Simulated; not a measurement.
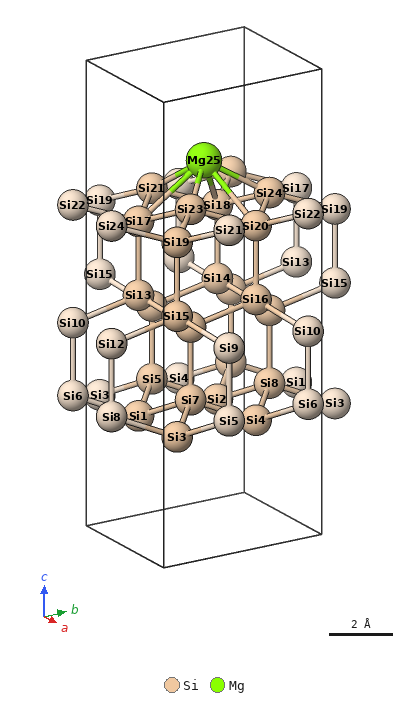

The starting structure (ball-and-stick view of the cell of the calculation, with the vacuum cut short, seen slightly off an axis; neighbours outside the cell are drawn fainter; atoms are numbered from 1 in the order of the input). An atom can appear more than once, as a periodic image. Near neighbours in the periodic cell (some may lie outside the picture): Si has 3 Si at 2.32 to 2.36 Å; Si has 4 Si at 2.32 to 2.41 Å; Si has 1 Mg at 2.90 Å and 4 Si at 2.32 to 2.41 Å; Si has 1 Mg at 2.52 Å and 3 Si at 2.32 Å; Mg has 6 Si at 2.52 to 2.90 Å.

**Geometry relaxation of MgSi₂₄ (part 1 of 2)**

System: MgSi₂₄ (slab, 25 atoms in the cell).
Method: DFT PBE, scalar-relativistic, plane waves, PAW, PAW set soft_1, no spin polarisation.

The structure derives from a Materials Project entry. The input holds or restrains some coordinates. Forces given for the steps count only the free coordinates. Figures and captions count atoms from 1; the log counts them from 0 in places.

Output
```
Engine: dft, aarch64-unknown-linux-gnu
Pseudopotentials: kind: paw
Pseudopotential: Si, paw, valence charge 4, recommended cutoff 420 eV (normal), [file]
Pseudopotential: Mg, paw, valence charge 10, recommended cutoff 420 eV (normal), [file]
Functional definition: PBE
  parameter kappa = 0.804
  parameter beta = 0.06672455060314922
  exchange = pbe_x(kappa = kappa, mu = beta*pi^2/3)
  correlation = pbe_c(beta = beta)
Crystal: 25 atoms, lattice volume = 1157.595 Å³
Basis set: ecut = 420 eV, 22605 PW (Γ), exchange–correlation on 108×108×320 points (8 copies of the dense FFT grid, shifted against one another)
Bands: 78, of which v1, the nominal top of the filled ones, is band 53 counted from 1 (52 counted from 0)
Symmetry: 6 space group operations
Space group: P3m1 (ITA 156), of the structure as read, at distance tolerance 1.0e-4 Å
k-points: 7 of 36 (time reversal used)
Non-local potential: Si, projectors of the file, l = 0: 2, l = 1: 2, l = 2: 1
Non-local potential: Mg, projectors of the file, l = 0: 3, l = 1: 2, l = 2: 1
PAW form: soft (Blöchl's): semilocal exchange-correlation on the pseudo side does not see the compensation charge
PAW one-centre angular grid: Si, 110 points (default); XC on 64 Gauss nodes
PAW one-centre angular grid: Mg, 110 points (default); XC on 64 Gauss nodes
Initial density: superposition of atomic densities (neutral atoms: chi_scale 0, normalization atom)
Initial wavefunctions: pseudopotential atomic-orbital guess
Functional: x = pbe(κ = 0.804, μ = 0.2195149727645171), c = pbe(β = 0.06672455060314922)
SCF iter   1: F=—  HF=-17177.126764 eV  |F-HF|=—  |Δ(HF+E_count)|=         —  Δρ=2.86e-2  dr2=1.47e1  ethr=3.10e-3  p=0.000 e·Å  D=4.57e-7 V/Å  ΔV_dip=-0.00 eV  dr2_dipole=3.26e-2  V_vac-E_F(+/−)=6.17/6.17 eV  ⟨swp⟩=8.4  Hψ=3132  notcnv=0  defer=42
efield: sawtooth ramp at fractional position 0.8399 (placed from the atoms, in the widest stretch of the axis that holds none; the zero of the levels goes with the place), width 0.0400; the density the first Hamiltonian is built on has a dipole p = 0.000 e·Å; the dipole correction subtracts the counter field D = 4.57e-7 V/Å, which shifts the + side's vacuum level by -0.00 eV against the − side's; the planar-averaged density in the ramp window peaks in size at 9.7e-7 e/Å³
preconditioner: auto → LDOS  [metal: Δε(μ)=0.024 eV  Ē_g=7.571 eV  σ=0.050 eV  W_gap=0.27  n_scr=108 (ndim 8)  ℏωp=10.8 eV  f_vac=0.472  D(μ)=27.60/eV (n_scr^D=188)  β→1.0]
SCF iter   2: F=—  HF=-17174.104392 eV  |F-HF|=—  |Δ(HF+E_count)|=    3.02e0  Δρ=8.68e-3  dr2=5.95e0  ethr=3.10e-3  p=0.384 e·Å  D=6.00e-2 V/Å  ΔV_dip=-1.35 eV  dr2_dipole=1.99e0  V_vac-E_F(+/−)=4.23/5.59 eV  ⟨swp⟩=3.3  Hψ=1085  notcnv=0  defer=120
SCF iter   3: F=—  HF=-17173.930794 eV  |F-HF|=—  |Δ(HF+E_count)|=   1.74e-1  Δρ=4.80e-3  dr2=2.22e0  ethr=3.10e-3  p=0.305 e·Å  D=4.76e-2 V/Å  ΔV_dip=-1.07 eV  dr2_dipole=4.36e-1  V_vac-E_F(+/−)=4.37/5.44 eV  ⟨swp⟩=2.9  Hψ=749  notcnv=0  defer=120
SCF iter   4: F=—  HF=-17173.855809 eV  |F-HF|=—  |Δ(HF+E_count)|=   7.50e-2  Δρ=4.07e-3  dr2=1.48e0  ethr=2.09e-3  p=0.310 e·Å  D=4.85e-2 V/Å  ΔV_dip=-1.09 eV  dr2_dipole=5.50e-1  V_vac-E_F(+/−)=4.02/5.11 eV  ⟨swp⟩=3.0  Hψ=737  notcnv=0  defer=120
SCF iter   5: F=—  HF=-17173.716299 eV  |F-HF|=—  |Δ(HF+E_count)|=   1.40e-1  Δρ=2.09e-3  dr2=2.71e-1  ethr=1.40e-3  p=0.243 e·Å  D=3.80e-2 V/Å  ΔV_dip=-0.86 eV  dr2_dipole=4.54e-2  V_vac-E_F(+/−)=3.98/4.84 eV  ⟨swp⟩=3.0  Hψ=682  notcnv=0  defer=120
SCF iter   6: F=—  HF=-17173.694633 eV  |F-HF|=—  |Δ(HF+E_count)|=   2.17e-2  Δρ=1.23e-3  dr2=6.57e-2  ethr=2.55e-4  p=0.207 e·Å  D=3.24e-2 V/Å  ΔV_dip=-0.73 eV  dr2_dipole=7.55e-3  V_vac-E_F(+/−)=3.99/4.72 eV  ⟨swp⟩=2.7  Hψ=654  notcnv=0  defer=120
SCF iter   7: F=—  HF=-17173.691965 eV  |F-HF|=—  |Δ(HF+E_count)|=   2.67e-3  Δρ=4.33e-4  dr2=9.43e-3  ethr=6.19e-5  p=0.178 e·Å  D=2.79e-2 V/Å  ΔV_dip=-0.63 eV  dr2_dipole=3.18e-3  V_vac-E_F(+/−)=4.04/4.67 eV  ⟨swp⟩=2.9  Hψ=743  notcnv=0  defer=120
SCF iter   8: F=—  HF=-17173.691437 eV  |F-HF|=—  |Δ(HF+E_count)|=   5.28e-4  Δρ=2.10e-4  dr2=2.88e-3  ethr=8.90e-6  p=0.174 e·Å  D=2.72e-2 V/Å  ΔV_dip=-0.61 eV  dr2_dipole=5.81e-4  V_vac-E_F(+/−)=4.05/4.66 eV  ⟨swp⟩=1.1  Hψ=593  notcnv=0  defer=120
SCF iter   9: F=—  HF=-17173.691323 eV  |F-HF|=—  |Δ(HF+E_count)|=   1.14e-4  Δρ=8.71e-5  dr2=3.47e-4  ethr=2.72e-6  p=0.176 e·Å  D=2.74e-2 V/Å  ΔV_dip=-0.62 eV  dr2_dipole=2.07e-6  V_vac-E_F(+/−)=4.07/4.69 eV  ⟨swp⟩=2.1  Hψ=704  notcnv=0  defer=120
SCF iter  10: F=—  HF=-17173.691275 eV  |F-HF|=—  |Δ(HF+E_count)|=   4.82e-5  Δρ=4.82e-5  dr2=1.22e-4  ethr=3.27e-7  p=0.179 e·Å  D=2.80e-2 V/Å  ΔV_dip=-0.63 eV  dr2_dipole=2.34e-7  V_vac-E_F(+/−)=4.07/4.70 eV  ⟨swp⟩=2.3  Hψ=670  notcnv=0  defer=120
SCF iter  11: F=—  HF=-17173.691263 eV  |F-HF|=—  |Δ(HF+E_count)|=   1.16e-5  Δρ=2.57e-5  dr2=2.99e-5  ethr=1.16e-7  p=0.181 e·Å  D=2.83e-2 V/Å  ΔV_dip=-0.64 eV  dr2_dipole=8.30e-7  V_vac-E_F(+/−)=4.07/4.71 eV  ⟨swp⟩=2.0  Hψ=646  notcnv=0  defer=120
SCF iter  12: F=-17173.691258 eV  HF=-17173.691263 eV  |F-HF|=5.15e-6  |Δ(HF+E_count)|=   3.55e-7  Δρ=1.25e-5  dr2=7.02e-6  ethr=1.47e-8  p=0.182 e·Å  D=2.85e-2 V/Å  ΔV_dip=-0.64 eV  dr2_dipole=4.43e-7  V_vac-E_F(+/−)=4.07/4.71 eV  ⟨swp⟩=24.7  Hψ=4543  notcnv=0
SCF 1 converged in 12 iterations: F = -17173.691258 eV  dr2 = 7.02e-6
  greatest PAW one-centre occupation: 1.000 electrons in one spin orbital (limit 2), on the Mg atom at site 24 (counted from 0), in its partial waves of l = 0
relax step   1: F+E_penalty+E_count = -17173.69125770 eV  Δ(F+E_penalty+E_count) = +0.000e0 eV  max|allowed force component| = 1.406e0 eV/Å  Δτ_max = 0.0000 Å  (12 SCF iters, dr2 threshold 1.56e-5 eV, accepted)
Initial density: handed on by an earlier stage of this run
Initial wavefunctions: those handed on with the density
iter 1 solved again at ethr=4.49e-5 eV; its pass at ethr=3.10e-3 eV (dr2=4.76e-2 eV) is discarded
SCF iter   1: F=—  HF=-17173.893130 eV  |F-HF|=—  |Δ(HF+E_count)|=         —  Δρ=1.23e-3  dr2=3.24e-2  ethr=4.49e-5  p=0.182 e·Å  D=2.85e-2 V/Å  ΔV_dip=-0.64 eV  dr2_dipole=4.55e-3  V_vac-E_F(+/−)=4.07/4.71 eV  ⟨swp⟩=2.0  Hψ=2191  notcnv=0  defer=122
efield: sawtooth ramp at fractional position 0.8399 (handed on by an earlier solve), width 0.0400; the density the first Hamiltonian is built on has a dipole p = 0.182 e·Å; the dipole correction subtracts the counter field D = 2.85e-2 V/Å, which shifts the + side's vacuum level by -0.64 eV against the − side's; the planar-averaged density in the ramp window peaks in size at 1.4e-6 e/Å³
preconditioner: auto → LDOS  [metal: Δε(μ)=0.008 eV  Ē_g=7.324 eV  σ=0.050 eV  W_gap=0.09  n_scr=108 (ndim 8)  ℏωp=10.8 eV  f_vac=0.482  D(μ)=32.43/eV (n_scr^D=226)  β→1.0]
SCF iter   2: F=—  HF=-17173.893829 eV  |F-HF|=—  |Δ(HF+E_count)|=   6.99e-4  Δρ=5.67e-4  dr2=1.56e-2  ethr=3.06e-5  p=0.201 e·Å  D=3.14e-2 V/Å  ΔV_dip=-0.71 eV  dr2_dipole=3.06e-3  V_vac-E_F(+/−)=4.00/4.71 eV  ⟨swp⟩=2.7  Hψ=752  notcnv=0  defer=122
SCF iter   3: F=—  HF=-17173.891188 eV  |F-HF|=—  |Δ(HF+E_count)|=   2.64e-3  Δρ=2.33e-4  dr2=3.88e-3  ethr=1.47e-5  p=0.207 e·Å  D=3.24e-2 V/Å  ΔV_dip=-0.73 eV  dr2_dipole=1.42e-3  V_vac-E_F(+/−)=3.98/4.71 eV  ⟨swp⟩=2.3  Hψ=717  notcnv=0  defer=122
SCF iter   4: F=—  HF=-17173.891086 eV  |F-HF|=—  |Δ(HF+E_count)|=   1.03e-4  Δρ=1.07e-4  dr2=9.42e-4  ethr=3.66e-6  p=0.215 e·Å  D=3.37e-2 V/Å  ΔV_dip=-0.76 eV  dr2_dipole=5.12e-4  V_vac-E_F(+/−)=3.95/4.71 eV  ⟨swp⟩=2.0  Hψ=605  notcnv=0  defer=122
SCF iter   5: F=—  HF=-17173.891033 eV  |F-HF|=—  |Δ(HF+E_count)|=   5.25e-5  Δρ=3.26e-5  dr2=1.72e-4  ethr=8.89e-7  p=0.221 e·Å  D=3.45e-2 V/Å  ΔV_dip=-0.78 eV  dr2_dipole=8.75e-5  V_vac-E_F(+/−)=3.93/4.71 eV  ⟨swp⟩=2.4  Hψ=706  notcnv=0  defer=122
SCF iter   6: F=-17173.891002 eV  HF=-17173.891023 eV  |F-HF|=2.11e-5  |Δ(HF+E_count)|=   9.66e-6  Δρ=1.62e-5  dr2=2.37e-5  ethr=9.43e-8  p=0.222 e·Å  D=3.47e-2 V/Å  ΔV_dip=-0.78 eV  dr2_dipole=6.65e-6  V_vac-E_F(+/−)=3.93/4.71 eV  ⟨swp⟩=20.3  Hψ=3591  notcnv=0
SCF 2 converged in 6 iterations: F = -17173.891002 eV  dr2 = 2.37e-5
relax step   2: F+E_penalty+E_count = -17173.89100231 eV  Δ(F+E_penalty+E_count) = -1.997e-1 eV  max|allowed force component| = 6.544e-1 eV/Å  Δτ_max = 0.1950 Å  (6 SCF iters, dr2 threshold 1.00e-4 eV, accepted)
SCF iter   1: F=—  HF=-17173.953321 eV  |F-HF|=—  |Δ(HF+E_count)|=         —  Δρ=1.23e-3  dr2=4.91e-2  ethr=3.06e-4  p=0.222 e·Å  D=3.47e-2 V/Å  ΔV_dip=-0.78 eV  dr2_dipole=1.84e-2  V_vac-E_F(+/−)=3.92/4.70 eV  ⟨swp⟩=5.6  Hψ=1564  notcnv=0  defer=118
efield: sawtooth ramp at fractional position 0.8399 (handed on by an earlier solve), width 0.0400; the density the first Hamiltonian is built on has a dipole p = 0.222 e·Å; the dipole correction subtracts the counter field D = 3.47e-2 V/Å, which shifts the + side's vacuum level by -0.78 eV against the − side's; the planar-averaged density in the ramp window peaks in size at 1.2e-6 e/Å³
preconditioner: auto → LDOS  [metal: Δε(μ)=0.016 eV  Ē_g=7.301 eV  σ=0.050 eV  W_gap=0.18  n_scr=108 (ndim 8)  ℏωp=10.8 eV  f_vac=0.479  D(μ)=29.79/eV (n_scr^D=200)  β→1.0]
SCF iter   2: F=—  HF=-17173.955165 eV  |F-HF|=—  |Δ(HF+E_count)|=   1.84e-3  Δρ=5.35e-4  dr2=1.39e-2  ethr=4.63e-5  p=0.241 e·Å  D=3.77e-2 V/Å  ΔV_dip=-0.85 eV  dr2_dipole=2.59e-3  V_vac-E_F(+/−)=3.86/4.71 eV  ⟨swp⟩=2.6  Hψ=877  notcnv=0  defer=118
SCF iter   3: F=—  HF=-17173.952862 eV  |F-HF|=—  |Δ(HF+E_count)|=   2.30e-3  Δρ=2.86e-4  dr2=4.53e-3  ethr=1.31e-5  p=0.247 e·Å  D=3.87e-2 V/Å  ΔV_dip=-0.87 eV  dr2_dipole=1.00e-3  V_vac-E_F(+/−)=3.84/4.71 eV  ⟨swp⟩=2.0  Hψ=699  notcnv=0  defer=118
SCF iter   4: F=—  HF=-17173.952535 eV  |F-HF|=—  |Δ(HF+E_count)|=   3.28e-4  Δρ=1.37e-4  dr2=1.23e-3  ethr=4.27e-6  p=0.251 e·Å  D=3.92e-2 V/Å  ΔV_dip=-0.88 eV  dr2_dipole=5.70e-4  V_vac-E_F(+/−)=3.82/4.71 eV  ⟨swp⟩=2.0  Hψ=579  notcnv=0  defer=118
SCF iter   5: F=—  HF=-17173.952473 eV  |F-HF|=—  |Δ(HF+E_count)|=   6.16e-5  Δρ=4.38e-5  dr2=3.27e-4  ethr=1.16e-6  p=0.254 e·Å  D=3.98e-2 V/Å  ΔV_dip=-0.90 eV  dr2_dipole=1.83e-4  V_vac-E_F(+/−)=3.81/4.71 eV  ⟨swp⟩=2.1  Hψ=583  notcnv=0  defer=118
SCF iter   6: F=—  HF=-17173.952459 eV  |F-HF|=—  |Δ(HF+E_count)|=   1.39e-5  Δρ=1.71e-5  dr2=4.45e-5  ethr=3.09e-7  p=0.256 e·Å  D=4.01e-2 V/Å  ΔV_dip=-0.90 eV  dr2_dipole=2.05e-5  V_vac-E_F(+/−)=3.80/4.71 eV  ⟨swp⟩=2.0  Hψ=591  notcnv=0  defer=118
SCF iter   7: F=-17173.952459 eV  HF=-17173.952461 eV  |F-HF|=1.36e-6  |Δ(HF+E_count)|=   1.47e-6  Δρ=8.56e-6  dr2=3.08e-6  ethr=2.52e-8  p=0.256 e·Å  D=4.01e-2 V/Å  ΔV_dip=-0.90 eV  dr2_dipole=2.10e-8  V_vac-E_F(+/−)=3.80/4.71 eV  ⟨swp⟩=22.6  Hψ=3628  notcnv=0
SCF 3 converged in 7 iterations: F = -17173.952459 eV  dr2 = 3.08e-6
relax step   3: F+E_penalty+E_count = -17173.95245918 eV  Δ(F+E_penalty+E_count) = -6.146e-2 eV  max|allowed force component| = 2.403e-3 eV/Å  Δτ_max = 0.1950 Å  (7 SCF iters, dr2 threshold 2.68e-5 eV, accepted)
iter 1 solved again at ethr=2.86e-9 eV; its pass at ethr=3.10e-3 eV (dr2=3.03e-6 eV) is discarded
SCF iter   1: F=—  HF=-17173.952620 eV  |F-HF|=—  |Δ(HF+E_count)|=         —  Δρ=8.62e-6  dr2=3.04e-6  ethr=2.86e-9  p=0.256 e·Å  D=4.01e-2 V/Å  ΔV_dip=-0.90 eV  dr2_dipole=1.66e-8  V_vac-E_F(+/−)=3.80/4.71 eV  ⟨swp⟩=1.0  Hψ=1316  notcnv=0
efield: sawtooth ramp at fractional position 0.8399 (handed on by an earlier solve), width 0.0400; the density the first Hamiltonian is built on has a dipole p = 0.256 e·Å; the dipole correction subtracts the counter field D = 4.01e-2 V/Å, which shifts the + side's vacuum level by -0.90 eV against the − side's; the planar-averaged density in the ramp window peaks in size at 1.2e-6 e/Å³
preconditioner: auto → LDOS  [metal: Δε(μ)=0.016 eV  Ē_g=7.297 eV  σ=0.050 eV  W_gap=0.18  n_scr=108 (ndim 8)  ℏωp=10.8 eV  f_vac=0.480  D(μ)=30.71/eV (n_scr^D=224)  β→1.0]
SCF iter   2: F=—  HF=-17173.952461 eV  |F-HF|=—  |Δ(HF+E_count)|=   1.59e-4  Δρ=6.72e-6  dr2=1.66e-6  ethr=2.86e-9  p=0.256 e·Å  D=4.00e-2 V/Å  ΔV_dip=-0.90 eV  dr2_dipole=5.24e-9  V_vac-E_F(+/−)=3.80/4.71 eV  ⟨swp⟩=2.6  Hψ=796  notcnv=0
SCF iter   3: F=—  HF=-17173.952461 eV  |F-HF|=—  |Δ(HF+E_count)|=   2.40e-7  Δρ=2.16e-6  dr2=2.72e-7  ethr=1.56e-9  p=0.256 e·Å  D=4.00e-2 V/Å  ΔV_dip=-0.90 eV  dr2_dipole=1.35e-8  V_vac-E_F(+/−)=3.80/4.71 eV  ⟨swp⟩=2.0  Hψ=690  notcnv=0
SCF iter   4: F=-17173.952461 eV  HF=-17173.952461 eV  |F-HF|=1.71e-8  |Δ(HF+E_count)|=   1.05e-7  Δρ=8.70e-7  dr2=3.35e-8  ethr=9.43e-11  p=0.256 e·Å  D=4.00e-2 V/Å  ΔV_dip=-0.90 eV  dr2_dipole=2.01e-9  V_vac-E_F(+/−)=3.80/4.71 eV  ⟨swp⟩=10.0  Hψ=2266  notcnv=0
SCF 4 converged in 4 iterations: F = -17173.952461 eV  dr2 = 3.35e-8
relax step   4: F+E_penalty+E_count = -17173.95246099 eV  Δ(F+E_penalty+E_count) = -1.814e-6 eV  max|allowed force component| = 2.466e-3 eV/Å  Δτ_max = 0.0000 Å  (4 SCF iters, accepted)
```

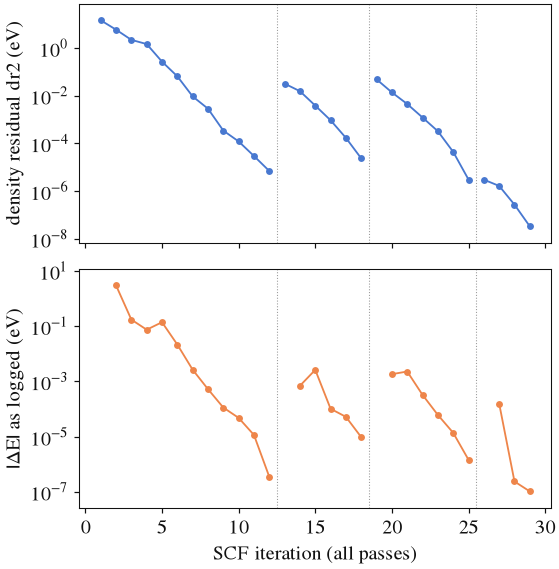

Convergence of the self-consistent field: density residual dr2 and size of the energy change against the SCF iteration. The dotted lines part the SCF passes of the relaxation: geometry steps, rejected trials and re-solves on a re-selected basis. The passes take 12, 6, 7 and 4 iterations.

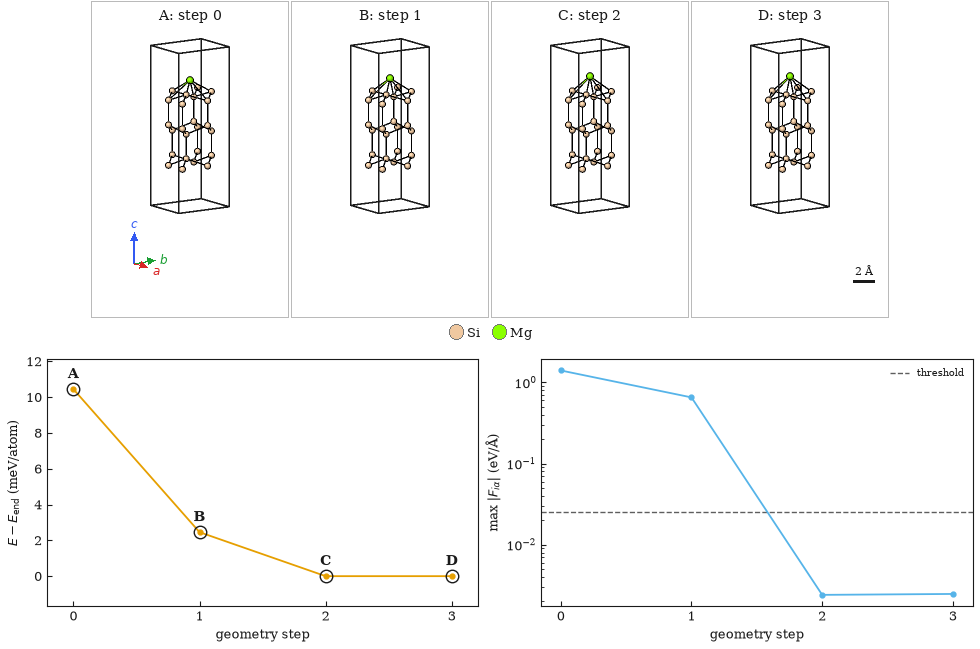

Frames of the restrained relaxation (ball-and-stick view of the cell of the calculation, with the vacuum cut short (origin shifted), seen slightly off an axis) above the curves, on which the letters mark them (the first geometry is step 0 here and step 1 in the log).

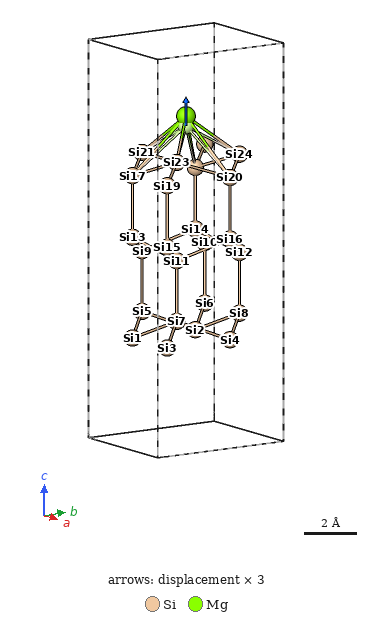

Start (faint) and end (solid) with the displacements as blue arrows, magnified 3 times (ball-and-stick view of the cell of the calculation, with the vacuum cut short (origin shifted), seen slightly off an axis). Over 3 geometry steps the energy falls by 10.4 meV per atom. The largest force component goes from 1.4 to 0.0025 eV/Å. The atom that moves furthest is Mg25 (0.39 Å). Si stays in place. The cell doesn't change. Distances before and after: Si17–Mg25 2.899 → 3.163 Å, Si21–Mg25 2.521 → 2.727 Å. Among the angles that change: Si17–Mg25–Si24 112.0° → 99.3°, Si21–Mg25–Si23 99.6° → 89.8°, Si17–Mg25–Si18 83.3° → 75.0°. (Atoms are counted from 1 in the order of the input.)

```
SCF converged after 4 iterations
Free energy (F): -17173.952461 eV
Harris-Foulkes:  -17173.952461 eV  (|F-HF|=1.71e-8)
Internal energy: -17173.914070 eV  (E = F + TS)
E sigma→0 (E₀):  -17173.933265 eV
Entropy (-TS):   -0.038391 eV (-1.536 meV/atom)
Fermi energy:    0.278587 eV
Dipole field:    D = 0.040020 V/Å  (p = 0.256018 e·Å, saw-weighted, corrected)
Work function:   Φ+ = 3.8045 eV   Φ− = 4.7062 eV
Levels:          The Fermi level and band energies are counted from a zero that moves with the ramp; work functions are not
--- Per-component energies (eV) ---
  E_band       = -854.926947
  E_kinetic    = 1027.681045
  E_local      = -25334.726875  (includes V_loc(G=0)·N_el)
  E_nonlocal   = 742.230717
  E_hartree    = 11977.309005
  E_xc         = -1369.857990
  E_vxc        = -1163.994298  (∫ρ·V_xc dr)
  E_paw        = -12576.796097  (= ΣΔE_a)
  E_vpaw       = -81.092082  (= ΣTr[D̂ρ^β])
  E_aug_tail   = 0.000787  (compensation charges beyond the density's cutoff)
  E_efield     = 0.005123  (sawtooth field / dipole correction)
  E_vefield    = 0.347046  (∫n·V_field dr)
  E_ewald      = 8360.240216
  E_smearing   = -0.038391  (= −TS)
  E_closure    = 0.000000  (closes the sum)
  Σ components = -17173.952461   (vs F -17173.952461, Δ=0.00e0)
```

Time and hardware: the PBE relaxation behind this (25 atoms in its input) took 2.4 min of wall time on 2 threads of Arm Neoverse V1, with a peak memory of 1.6 GiB. The command was `dft run input.yaml --threads 2 --pin off --max-ram 6144MiB --backend cpu --events-out ev --progress --plain --runs-dir out`. The host was shared, and the program was a development build.
